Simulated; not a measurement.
# Magnetic order in a calculation of KCrCl₃

KCrCl₃ in the tetragonal space group P4mm. Collinear spins, PBEsol+U. Red arrows stand for moments up, blue ones for moments down; the arrows' direction in space is only a way to draw them. Other atoms are drawn small. Thin lines mark a cell that repeats in the calculation.

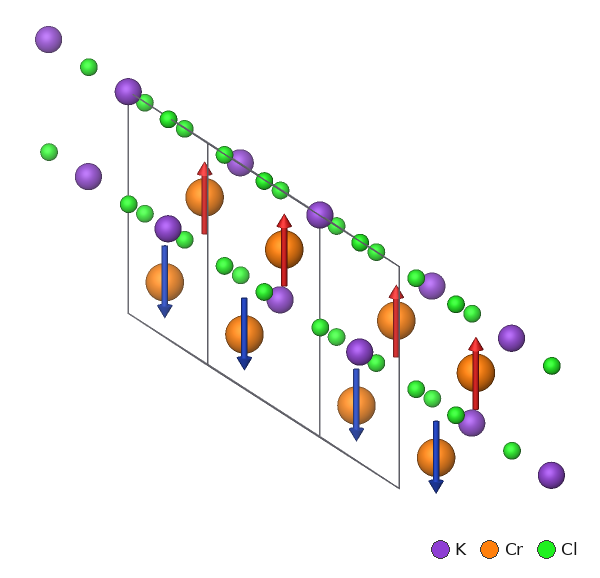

The Cr atoms carry 3.46 μB each, as the program attributes them to the atoms. Counted once each, as many moments point up as down, so the order is antiferromagnetic; the picture shows some atoms more than once. Seen from any one Cr atom, all six Cr at 4.97 Å are antiparallel. Whether this order is the lowest in energy takes runs of other orders to tell.

Measured cost: 18 s on 4 threads of Arm Neoverse V1, shared host (SCF, PBEsol+U, spin-polarised, KCrCl3, 10 atoms, k-mesh 3×6×6, cutoff 420 eV).
